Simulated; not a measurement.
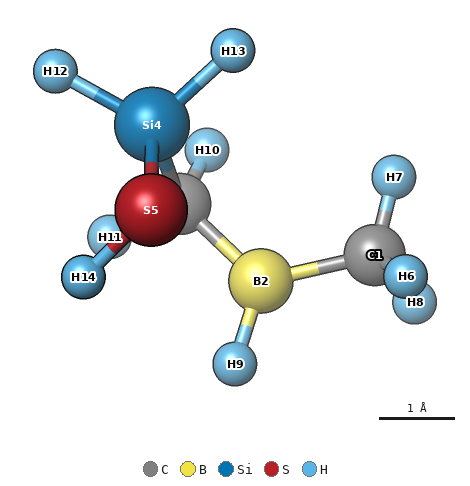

**Figure 1.** The structure as given in the input (ball-and-stick view, seen at a tilt; atoms are numbered from 1 in the order of the input).

**C$_{2}$H$_{9}$BSSi: single-point calculation**

- system: C$_{2}$H$_{9}$BSSi, SMILES CBC[SiH2]S
- method: UKS wPBEh/cc-pVTZ-rifit

Some settings of this run were made unusual or wrong on purpose. The geometry comes from this level: PBE0-D4/def2-TZVP. Figures and captions count atoms from 1; the log counts them from 0 in places.

## The input
```yaml
crystal:
  periodic: [false, false, false]
  atoms:
    - {symbol: C, position_ang: [-1.337828, -0.045572, 1.517703]}
    - {symbol: B, position_ang: [-0.182697, -0.774508, 0.765466]}
    - {symbol: C, position_ang: [1.120430, -0.057960, 0.320705]}
    - {symbol: Si, position_ang: [0.723169, 0.845978, -1.276444]}
    - {symbol: S, position_ang: [-0.587467, -0.279584, -2.548437]}
    - {symbol: H, position_ang: [-2.298483, -0.225330, 1.023244]}
    - {symbol: H, position_ang: [-1.204502, 1.029897, 1.655410]}
    - {symbol: H, position_ang: [-1.443010, -0.503846, 2.510511]}
    - {symbol: H, position_ang: [-0.317317, -1.940407, 0.507883]}
    - {symbol: H, position_ang: [1.435389, 0.740259, 1.004039]}
    - {symbol: H, position_ang: [1.962831, -0.724803, 0.120134]}
    - {symbol: H, position_ang: [1.978696, 1.200163, -1.989352]}
    - {symbol: H, position_ang: [-0.053172, 2.081425, -1.005955]}
    - {symbol: H, position_ang: [0.190863, -1.374911, -2.576207]}
basis:
  gaussian: {orbitals: cc-pVTZ-rifit}
magnetization: {spin_polarized: true, initial_magnetization: 0}
hamiltonian: {xc: {name: wPBEh}}
scf: {lower_state_search: light}
output: {forces: true}
```

Run as:
```bash
dft run in.yaml --threads 4 --pin off --events-out ev --progress --plain --max-ram 10444MiB
```

## The program's output
```
Functional definition: wPBEh
  name "wPBEh"
  cite "Heyd, Scuseria & Ernzerhof, J. Chem. Phys. 118, 8207 (2003) doi:10.1063/1.1564060"
  cite "Krukau, Vydrov, Izmaylov & Scuseria, J. Chem. Phys. 125, 224106 (2006) doi:10.1063/1.2404663"
  cite "Heyd & Scuseria, J. Chem. Phys. 120, 7274 (2004) doi:10.1063/1.1668634"
  cite "Ernzerhof & Perdew, J. Chem. Phys. 109, 3313 (1998) doi:10.1063/1.476928"
  cite "Perdew, Burke & Ernzerhof, Phys. Rev. Lett. 77, 3865 (1996) doi:10.1103/PhysRevLett.77.3865"
  parent pbe
  parameter a = 0.25
  parameter omega = 0.11/bohr
  exchange = wpbe_x - a*pbe_x_sr(omega) + a*exact_x_sr(omega)
  correlation = pbe_c
2258 factors; their error is unknown
107 factors; integrals over basis functions are off by at most 3.6e-7 eV
mean field evaluation 1: about -21272.9700 eV, gradient 3.0e1 eV
mean field evaluation 2: about -21271.5298 eV, gradient 3.3e1 eV
mean field evaluation 4: about -21276.9822 eV, gradient 1.4e0 eV
mean field evaluation 8: about -21276.9969 eV, gradient 2.3e-1 eV
mean field evaluation 16: about -21276.9970 eV, gradient 1.9e-5 eV
mean field -21276.99704600 eV, -781.9152193738 hartree, gradient 2.0e-5 eV, S^2 0.000000; 0 other end points of the search recorded, 0 dependent functions left out
the calculation of the forces begins
reference -21276.99706876 eV, -781.9152202105 hartree; 28, 28 occupied and 729, 729 virtual orbitals, 2258 factors
Total energy: -21276.99706876 eV, -781.9152202105 hartree
Atom 0 at    -1.337828    -0.045572     1.517703 Å, force    -0.173267    -0.021507     0.133721 eV/Å
Atom 1 at    -0.182697    -0.774508     0.765466 Å, force    -0.148067    -0.078506    -0.211447 eV/Å
Atom 2 at     1.120430    -0.057960     0.320705 Å, force     0.114405    -0.002470     0.111305 eV/Å
Atom 3 at     0.723169     0.845978    -1.276444 Å, force    -0.115734    -0.083292    -0.148654 eV/Å
Atom 4 at    -0.587467    -0.279584    -2.548437 Å, force     0.132267     0.016664     0.243789 eV/Å
Atom 5 at    -2.298483    -0.225330     1.023244 Å, force     0.334287     0.060570     0.118143 eV/Å
Atom 6 at    -1.204502     1.029897     1.655410 Å, force    -0.014238    -0.356919    -0.068999 eV/Å
Atom 7 at    -1.443010    -0.503846     2.510511 Å, force     0.074438     0.140099    -0.312729 eV/Å
Atom 8 at    -0.317317    -1.940407     0.507883 Å, force     0.068243     0.439413     0.086459 eV/Å
Atom 9 at     1.435389     0.740259     1.004039 Å, force    -0.051866    -0.214011    -0.146630 eV/Å
Atom 10 at     1.962831    -0.724803     0.120134 Å, force    -0.191681     0.166160     0.060810 eV/Å
Atom 11 at     1.978696     1.200163    -1.989352 Å, force    -0.154064    -0.021510     0.122417 eV/Å
Atom 12 at    -0.053172     2.081425    -1.005955 Å, force     0.133527    -0.158843    -0.028224 eV/Å
Atom 13 at     0.190863    -1.374911    -2.576207 Å, force    -0.008250     0.114153     0.040039 eV/Å
Dipole moment:     0.162986     0.003475     0.112364 e Å
```

## Outcome

```csv
quantity,value
outcome,converged
total energy,−21276.9971 eV
SCF solution under orbital rotations,stable
largest force (length of the vector),0.453 eV/Å
dipole moment,0.95 D
hardware,"4 threads of Arm Neoverse V2, 23 GiB of memory available, shared host"
wall time,53 s (CPU time 3.4 min)
peak memory,4 GiB
```

## What went wrong

The input was spoiled on purpose: basis. The program still converged, but the numbers can't be taken as results for the intended system.
